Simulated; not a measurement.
# CoSi2: exchanged sites

This session takes CoSi2 and sets out to exchange atoms between two sublattices and find what the disorder costs.

The COD entry's cell or inner coordinates are ideal or old and differ from later refinements, so a difference from it is no clean test against experiment.

Method: DFT PBE, scalar-relativistic, plane waves, PAW.

2 further runs of the same task are left out: 1 for a known fault of the program, 1 set aside as unsound or not needed. Runs told in other sessions of the task aren't counted.

## 1. The structure to begin with

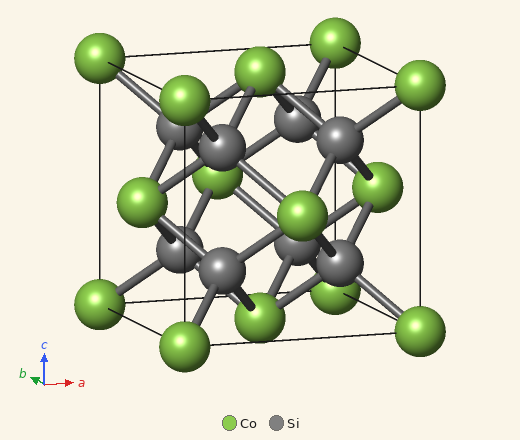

Start, viewed slightly off an axis; cobalt green, silicon grey. Atoms on the faces are drawn again on the opposite ones. The cell drawn here is the conventional one.

Coordinates:

```
Co Si
1.0
     0.00000    2.67992    2.67992
     2.67992    0.00000    2.67992
     2.67992    2.67992    0.00000
Co Si
1 2
Direct
  0.00000 0.00000 0.00000
  0.25000 0.25000 0.25000
  0.75000 0.75000 0.75000
```

It is the result of an earlier relaxation at this level (volume 12.83 Å³/atom; gap on the mesh: none (metal)).

Its energy, with the smearing taken to zero, is -6399.1755 eV for the 3-atom cell on a 14×14×14 mesh; differences below count from it.

## 2. Next cell: Co and Si exchanged on 1 pairs of sites drawn at random in a supercell of the crystal

In a supercell of the relaxed crystal with 24 atoms, 1 Co and as many Si trade places (12 % of the Co sites); all atoms are shaken by 0.02 Å.

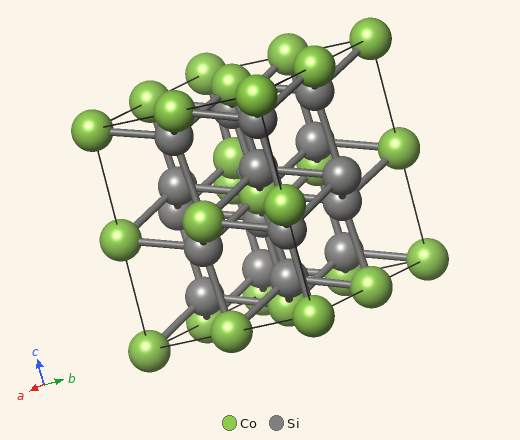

The starting cell, seen slightly off an axis (cobalt green, silicon grey). One cell is drawn; atoms on the faces stand again on the opposite ones.

## 3. Relaxing on a coarse mesh

Cell and atoms move without symmetry, on a coarse mesh with loose thresholds.

input.yaml reads:

```yaml
crystal:
  lattice:
    - [5.3598438608, 0.0, 5.3598438608]
    - [5.3598438608, 5.3598438608, 0.0]
    - [0.0, 5.3598438608, 5.3598438608]
  atoms:
    - { symbol: Co, position: [0.0002113405, 0.9988754406, 0.4982529061], spin: 3.0 }
    - { symbol: Co, position: [0.9976248948, 0.503789779, 0.5010187288], spin: 3.0 }
    - { symbol: Si, position: [0.4976027671, 0.9980967754, 0.5023199354] }
    - { symbol: Co, position: [0.5028313342, 0.5034084283, 0.5015741584], spin: 3.0 }
    - { symbol: Co, position: [0.0005517597, 0.9987320894, 0.9951070354], spin: 3.0 }
    - { symbol: Co, position: [0.0010760325, 0.5024349495, 0.003242207], spin: 3.0 }
    - { symbol: Co, position: [0.4998791569, 0.0041518006, 0.9968697956], spin: 3.0 }
    - { symbol: Co, position: [0.503114693, 0.5037666646, 0.9942740117], spin: 3.0 }
    - { symbol: Si, position: [0.1271528094, 0.1216828154, 0.1250156828] }
    - { symbol: Si, position: [0.1305506699, 0.6248695648, 0.121761278] }
    - { symbol: Si, position: [0.6275902871, 0.1228749905, 0.1275195249] }
    - { symbol: Si, position: [0.6186699924, 0.6300338431, 0.1272996004] }
    - { symbol: Co, position: [0.1251907543, 0.1256019519, 0.6253246465], spin: 3.0 }
    - { symbol: Si, position: [0.1270935751, 0.6197694688, 0.6231970178] }
    - { symbol: Si, position: [0.6237038075, 0.1280964298, 0.6263164735] }
    - { symbol: Si, position: [0.6248409283, 0.6216570929, 0.627840582] }
    - { symbol: Si, position: [0.369172716, 0.3825162865, 0.3752168468] }
    - { symbol: Si, position: [0.3784366581, 0.8736850166, 0.3756282785] }
    - { symbol: Si, position: [0.8800019426, 0.3755203431, 0.3750332576] }
    - { symbol: Si, position: [0.8732029256, 0.88058598, 0.372617903] }
    - { symbol: Si, position: [0.3763818356, 0.374368566, 0.8713474182] }
    - { symbol: Si, position: [0.3765151476, 0.8775645544, 0.8737035109] }
    - { symbol: Si, position: [0.8742730895, 0.3670771169, 0.8778165538] }
    - { symbol: Si, position: [0.8720827368, 0.8746927457, 0.8744052917] }
  symmetry: { detect: false }
basis:
  ecutwfc: 420
kpoints:
  mp_grid: { grid: [2, 2, 2], shift: [0.5, 0.5, 0.5] }
hamiltonian:
  xc: pbe
scf:
  occupations: { method: gaussian, width: 0.1 }
  lower_state_search: "off"
output:
  forces: true
  stress: true
  eigenvalues: true
  populations: true
magnetization:
  spin_polarized: true
relax:
  adjacent_minimum: "off"
  f_tol: 0.04
  max_steps: 50
  cell: { stress_tol: 0.3 }
```

On the command line:

```bash
dft run input.yaml --threads 4 --pin off --max-ram 9216MiB --backend cpu --events-out ev --progress --plain --runs-dir out
```

The log of the run, cut to the lines that bear on the results:

```text
Warning: RAYON_NUM_THREADS=4 ignored (pool sized by the plan → 4); use --threads N
[...]
Pseudopotentials: kind: paw
Pseudopotential: Co, paw, valence charge 17, recommended cutoff 420 eV (normal), Co.paw
Pseudopotential: Si, paw, valence charge 4, recommended cutoff 420 eV (normal), Si.paw
Functional definition: PBE
[...]
Crystal: 24 atoms, lattice volume = 307.954 Å³
Basis set: ecut = 420 eV, 5985 PW (Γ), exchange–correlation on 108×108×108 points (8 copies of the dense FFT grid, shifted against one another)
Bands: 136, of which v1, the nominal top of the filled ones, is band 100 counted from 1 (99 counted from 0)
Symmetry: 1 space group operations
k-points: 4 of 8 (time reversal used)
[...]
spin-set hold released at iteration 2 (the charge has settled, or the pull on large starting moments outlasts its swing): the magnetisation degrees of freedom join the quasi-Newton model from the next iteration; the mixer history was flushed
[...]
SCF iter  38: F=-51189.715152 eV  HF=-51189.715152 eV  |F-HF|=3.55e-8  |Δ(HF+E_count)|=  6.18e-10  Δρ=2.43e-6 (↑1.86e-6 ↓2.43e-6)  dr2=4.37e-8  dr2_m=1.72e-9  M=0.689 μB ∫|m|=1.036 μB  ethr=2.15e-11  ⟨swp⟩=2.0  Hψ=2830  notcnv=0
[...]
relax step   1: F+E_penalty+E_count = -51189.71515212 eV  Δ(F+E_penalty+E_count) = +0.000e0 eV  max|allowed force component| = 1.371e0 eV/Å  Δτ_max = 0.0000 Å  P = +3.479 GPa  Ω = 307.954 Å³  (38 SCF iters, dr2 threshold 1.00e-7 eV, accepted)
Crystal: 24 atoms, lattice volume = 311.340 Å³
[...]
Starting moments: Σ|m| = 24 μB on 8 of 24 sites; this step starts from the density that it was given
[...]
```

## 4. More of the same log: Co and Si exchanged on 1 pairs of sites drawn at random in a supercell of the crystal

Output, continued, cut to the lines that bear on the results:

```text
[...]
SCF iter   1: F=—  HF=-51190.373876 eV  |F-HF|=—  |Δ(HF+E_count)|=         —  Δρ=1.29e-2 (↑1.29e-2 ↓1.17e-2)  dr2=1.81e-1  dr2_m=4.07e-1  M=0.740 μB ∫|m|=1.058 μB  β_m=0.30  ethr=1.05e-4  ⟨swp⟩=2.2  Hψ=4996  notcnv=0
[...]
spin=Collinear: Kerker preconditioning applied to the charge; magnetization (m = ρ↑ − ρ↓) channel mixes plain (no charge-response kernel on spin).
[...]
SCF iter  10: F=-51190.798281 eV  HF=-51190.798281 eV  |F-HF|=3.43e-9  |Δ(HF+E_count)|=   5.86e-8  Δρ=1.03e-6 (↑3.73e-7 ↓1.03e-6)  dr2=4.53e-9  dr2_m=5.88e-10  M=1.290 μB ∫|m|=1.664 μB  ethr=4.32e-12  ⟨swp⟩=3.0  Hψ=3311  notcnv=0
the starting moments were not kept: the SCF closed with an absolute magnetisation of 1.6e0 μB, where they sum to 24 μB in size (8 sites). That is at most 0.1 of that sum.
[...]
```

[end of part 1 of 3]

Wall times with 24 atoms in the input, where recorded: PBE single point (3 runs), 43 s to 3.6 min each; PBE cell relaxation, 77 s. They ran on 4 threads of Intel Xeon 6975P-C (Granite Rapids). Each time covers all that its run computed. The hosts were shared with other jobs. The program was a development build.
